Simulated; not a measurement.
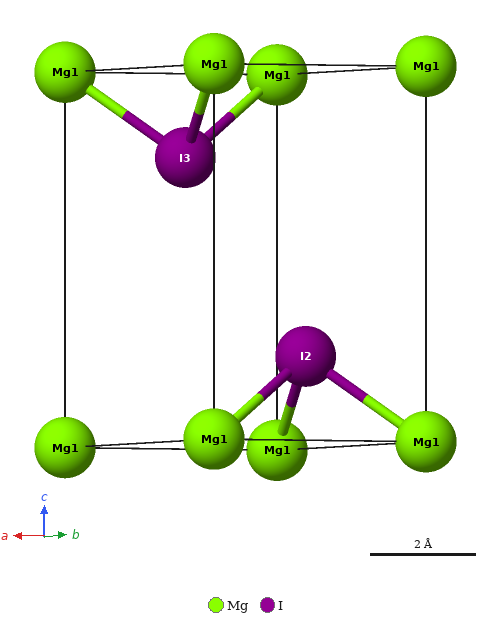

*The structure as given in the input (ball-and-stick view of the cell of the calculation, seen at an oblique angle; atoms are numbered from 1 in the order of the input).*

Near neighbours in the crystal (not all of them lie inside the picture): Mg has 6 I at 2.93 Å; I has 3 Mg at 2.93 Å.

Single-point calculation of MgI₂

System: MgI₂ (P-3m1, 3 atoms in the cell).
Method: DFT, r2SCAN, PAW with the program's default frozen-core files, scalar-relativistic; levels at fixed fractional wave vectors of a strained or displaced cell, no spin polarisation.

The structure derives from an entry of the Crystallography Open Database. It belongs to a series of runs on one base structure; here: film at in-plane strain -0.005. Figures and captions count atoms from 1; the log counts them from 0 in places.

What the program printed:
```
Engine: dft, aarch64-unknown-linux-gnu
Pseudopotentials: kind: paw
Pseudopotential: Mg, paw, valence charge 10, recommended cutoff 500 eV (meta_gga), Mg.paw
Pseudopotential: I, paw, valence charge 17, recommended cutoff 500 eV (meta_gga), I.paw
Functional definition: r2SCAN
  parameter k0 = 0.174
  parameter k1 = 0.065
  parameter a1 = 4.9479
  exchange = r2scan_x(k0 = k0, k1 = k1, a1 = a1)
  correlation = r2scan_c
Crystal: 3 atoms, lattice volume = 108.093 Å³
Basis set: ecut = 500 eV, 2745 PW (Γ), exchange–correlation on 128×128×216 points (64 copies of the dense FFT grid, shifted against one another)
Bands: 27, of which v1, the nominal top of the filled ones, is band 22 counted from 1 (21 counted from 0)
Symmetry: 12 space group operations
Space group: P-3m1 (ITA 164), of the structure as read, at distance tolerance 4.8e-5 Å
k-points: 24 of 144
Non-local potential: Mg, projectors of the file, l = 0: 3, l = 1: 2, l = 2: 1
Non-local potential: I, projectors of the file, l = 0: 2, l = 1: 2, l = 2: 2, l = 3: 2
PAW form: soft (Blöchl's): semilocal exchange-correlation on the pseudo side does not see the compensation charge
PAW frozen core: Mg, regenerated for the run's functional (the file was generated under x = pbe(κ = 0.804, μ = 0.2195149727645171), c = pbe(β = 0.06672455060314922))
PAW frozen core: I, regenerated for the run's functional (the file was generated under x = pbe(κ = 0.804, μ = 0.2195149727645171), c = pbe(β = 0.06672455060314922))
PAW one-centre angular grid: Mg, 302 points (default); XC on 224 Gauss nodes
PAW one-centre angular grid: I, 590 points (default); XC on 160 Gauss nodes
Initial density: superposition of atomic densities (neutral atoms: chi_scale 0, normalization atom), corrected by the library's trained network
Initial wavefunctions: pseudopotential atomic-orbital guess
Functional: x = r2scan, c = r2scan; τ floored in thin density (d = 2e-4 eV/Å³)
SCF iter   1: F=—  HF=-16986.108782 eV  |F-HF|=—  |Δ(HF+E_count)|=         —  Δρ=4.09e-3  dr2=1.43e-2  dr2_τ=2.42e-3  ethr=1.77e-3  ⟨swp⟩=5.1  Hψ=2487  notcnv=0  defer=60
preconditioner: auto → Resta (q_TF=auto, 2.349 Å⁻¹)  ε∞=2.7  [insulator: Δε(μ)=4.200 eV  Ē_g=10.866 eV  n_scr=22 (ndim 8)  ℏωp=14.3 eV  f_vac=0.145  ε∞_Penn≈2.7]
SCF iter   2: F=—  HF=-16986.140083 eV  |F-HF|=—  |Δ(HF+E_count)|=   3.13e-2  Δρ=1.90e-3  dr2=4.49e-3  dr2_τ=6.70e-5  ethr=3.26e-5  ⟨swp⟩=3.0  Hψ=1461  notcnv=0  defer=70
SCF iter   3: F=—  HF=-16986.140242 eV  |F-HF|=—  |Δ(HF+E_count)|=   1.60e-4  Δρ=4.97e-4  dr2=2.68e-4  dr2_τ=9.84e-6  ethr=1.02e-5  ⟨swp⟩=3.4  Hψ=1215  notcnv=0  defer=70
SCF iter   4: F=—  HF=-16986.140306 eV  |F-HF|=—  |Δ(HF+E_count)|=   6.38e-5  Δρ=1.06e-4  dr2=1.22e-5  dr2_τ=2.65e-7  ethr=6.08e-7  ⟨swp⟩=2.7  Hψ=1069  notcnv=0  defer=70
SCF iter   5: F=—  HF=-16986.140307 eV  |F-HF|=—  |Δ(HF+E_count)|=   1.01e-6  Δρ=1.63e-5  dr2=3.71e-7  dr2_τ=8.00e-9  ethr=2.76e-8  ⟨swp⟩=2.0  Hψ=783  notcnv=0  defer=69
SCF iter   6: F=—  HF=-16986.140306 eV  |F-HF|=—  |Δ(HF+E_count)|=   1.56e-6  Δρ=5.33e-6  dr2=3.26e-8  dr2_τ=1.17e-9  ethr=8.42e-10  ⟨swp⟩=2.8  Hψ=1217  notcnv=0  defer=68
SCF iter   7: F=—  HF=-16986.140306 eV  |F-HF|=—  |Δ(HF+E_count)|=   1.04e-9  Δρ=1.67e-6  dr2=3.42e-9  dr2_τ=6.57e-11  ethr=7.41e-11  ⟨swp⟩=2.0  Hψ=1128  notcnv=0  defer=68
SCF iter   8: F=-16986.140306 eV  HF=-16986.140306 eV  |F-HF|=2.18e-11  |Δ(HF+E_count)|=  9.20e-10  Δρ=2.73e-7  dr2=9.44e-11  dr2_τ=1.85e-12  ethr=1.00e-12  ⟨swp⟩=12.4  Hψ=4644  notcnv=0
SCF 1 converged in 8 iterations: F = -16986.140306 eV  dr2 = 9.44e-11
  greatest PAW one-centre occupation: 1.000 electrons in one spin orbital (limit 2), on the Mg atom at site 0 (counted from 0), in its partial waves of l = 0
```

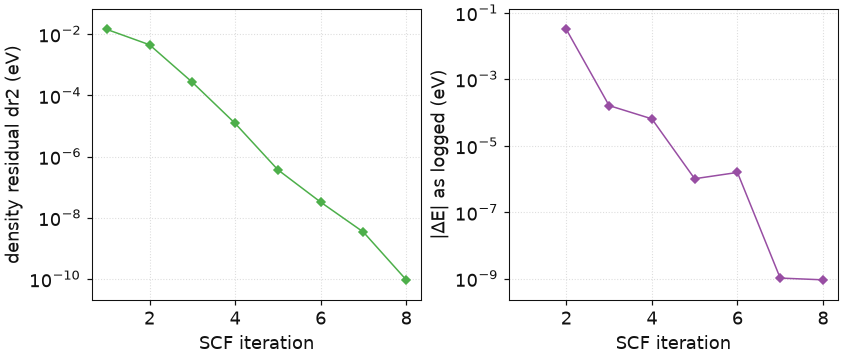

*Convergence of the self-consistent field: density residual dr2 and size of the energy change against the SCF iteration.*

The residual falls at every step.

```
NSCF: frozen V_eff on 12 k-points
SCF converged after 8 iterations
Free energy (F): -16986.140306 eV
Harris-Foulkes:  -16986.140306 eV  (|F-HF|=2.18e-11)
Internal energy: -16986.140306 eV  (E = F + TS)
E sigma→0 (E₀):  -16986.140306 eV
Fermi energy:    3.938163 eV
--- Per-component energies (eV) ---
  E_band       = -1194.313450
  E_kinetic    = 452.981037
  E_local      = -6107.024361  (includes V_loc(G=0)·N_el)
  E_nonlocal   = -84.937972
  E_hartree    = 2872.998338
  E_xc         = -269.048899
  E_vxc        = -318.662371  (∫ρ·V_xc dr)
  E_paw        = -9975.291735  (= ΣΔE_a)
  E_vpaw       = -901.513687  (= ΣTr[D̂ρ^β])
  E_aug_tail   = -0.000061  (compensation charges beyond the density's cutoff)
  E_vtau       = 18.846761  (kinetic-family band-sum trace: ∫τ·v_τ [+ j·A + Jᵃ·Aᵃ] dr)
  E_ewald      = -3875.936551
  E_core_change = 0.119898  (= ΣΔE_core)
  E_smearing   = -0.000000  (= −TS)
  E_closure    = 0.000000  (closes the sum)
  Σ components = -16986.140306   (vs F -16986.140306, Δ=0.00e0)
--- Forces (eV/Å), atoms counted from 1 ---
  atom   1  Mg    -0.00000000     0.00000000     0.00000000
  atom   2  I     -0.00000000     0.00000000     0.00004868
  atom   3  I      0.00000000     0.00000000    -0.00004868
  max |Σ_I F_I| component: 7.89e-31 eV/Å
--- Stress (GPa, compression-positive) ---
        0.304162       0.000000       0.000000
        0.000000       0.304162       0.000000
        0.000000       0.000000       0.002972
  P = ⅓ Tr σ = 0.2038 GPa (2.038 kbar)
--- Band table (eV; the first three rows and the last of 24) ---
  k-point 0: bands = ["-74.1382", "-40.4538", "-40.4538", "-40.4533", "-40.4533", "-40.4426", "-40.4426", "-40.4421", "-40.4421", "-40.4364", "-40.4362", "-39.2343", "-39.2343", "-39.2337", "-8.3342", "-7.6718", "0.6316", "3.5883", "3.5883", "3.8325", "3.9382", "3.9382", "8.4961", "9.5114", "11.3350", "11.3350", "11.8957"]
  k-point 1: bands = ["-74.1382", "-40.4538", "-40.4538", "-40.4533", "-40.4533", "-40.4426", "-40.4426", "-40.4421", "-40.4421", "-40.4364", "-40.4362", "-39.2343", "-39.2343", "-39.2337", "-8.2933", "-7.7271", "0.8878", "3.3262", "3.6133", "3.6133", "3.9118", "3.9118", "8.9410", "9.5472", "11.2692", "11.2692", "12.0722"]
  k-point 2: bands = ["-74.1382", "-40.4538", "-40.4538", "-40.4533", "-40.4533", "-40.4425", "-40.4425", "-40.4422", "-40.4422", "-40.4364", "-40.4363", "-39.2343", "-39.2343", "-39.2337", "-8.2431", "-7.7916", "1.2615", "2.7432", "3.6437", "3.6437", "3.8799", "3.8799", "9.3589", "9.5705", "11.2107", "11.2107", "12.5496"]
  k-point 23: bands = ["-74.1381", "-40.4532", "-40.4529", "-40.4529", "-40.4529", "-40.4427", "-40.4426", "-40.4426", "-40.4422", "-40.4357", "-40.4357", "-39.2352", "-39.2352", "-39.2329", "-7.4482", "-7.4482", "0.8755", "1.3395", "1.3395", "1.8833", "3.3633", "3.3633", "9.3573", "10.4634", "10.4634", "11.9207", "13.0704"]
```

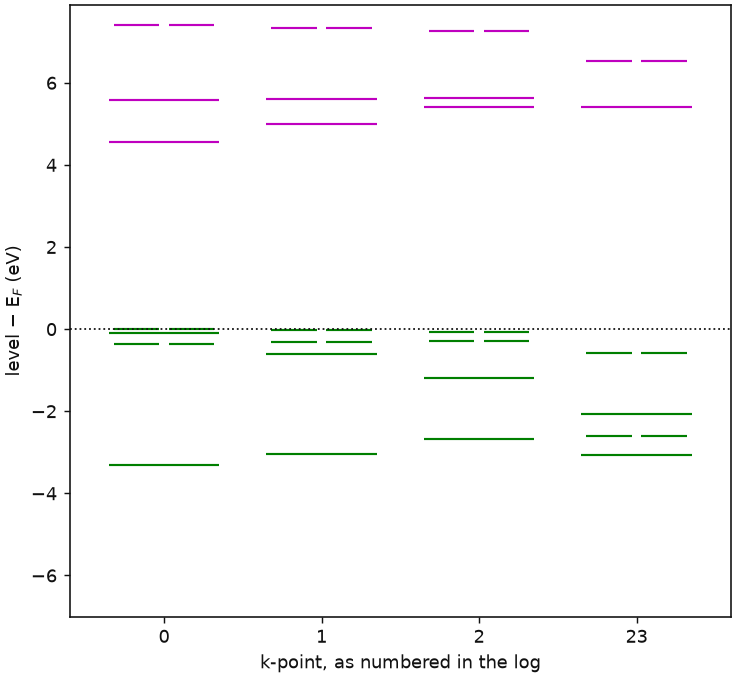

*Kohn–Sham levels near the Fermi level (dotted) at the few k-points that the log prints; levels within 0.02 eV of each other stand side by side.*

Among these points the highest filled and lowest empty levels are 4.56 eV apart; the gap on the full mesh, 4.23 eV, has an edge at a point that isn't printed.

This output came from the following input.

The input:
```yaml
crystal:
  lattice:
    - [4.16549123145, 0.0, 0.0]
    - [-2.08274561573, 3.60742122568, 0.0]
    - [0.0, 0.0, 7.19340446871]
  atoms:
    - { symbol: Mg, position: [0.0, 0.0, 0.0] }
    - { symbol: I, position: [0.333333333333, 0.666666666667, 0.232548925897] }
    - { symbol: I, position: [0.666666666667, 0.333333333333, 0.767451074103] }
kpoints:
  mp_grid: { grid: [6, 6, 4] }
scf:
  occupations: { method: fixed }
  convergence: { dr2_threshold: 1.0e-10 }
hamiltonian:
  xc: r2scan
  pseudopotentials: { kind: paw }
output:
  forces: true
  stress: true
  eigenstates:
    kpoints:
      - [0.0, 0.0, 0.0]
      - [0.520470637, -0.520470637, -0.317427025]
      - [0.0, 0.520470637, -0.317427025]
      - [0.520470637, 0.0, 0.317427025]
      - [-0.666666667, 0.333333333, 0.0]
      - [0.0, 0.0, -0.5]
      - [-0.5, 0.0, 0.0]
      - [-0.5, 0.5, 0.0]
      - [0.0, -0.5, 0.0]
      - [-0.5, 0.0, -0.5]
      - [-0.5, 0.5, 0.5]
      - [0.0, -0.5, 0.5]
  eigenvalues: true
```

Launched with:
```bash
dft run input.yaml --threads 1 --pin off --max-ram 3072MiB --backend cpu --events-out ev --progress --plain --runs-dir out
```

Key numbers:

| quantity | value |
| --- | --- |
| outcome | converged |
| space group (tolerance 0.01 Å) | P-3m1 (164) |
| electrons treated | 44 |
| free energy | −16986.1403 eV |
| Fermi energy | 3.938 eV |
| gap on the k-point mesh | 4.23 eV |
| pressure | 0.20 GPa |
| largest force (length of the vector) | under 0.001 eV/Å |
| hardware | 1 thread of Arm Neoverse N1, 112 GiB of memory available, shared host |
| wall time | 28 s |
| peak memory | 0.6 GiB |
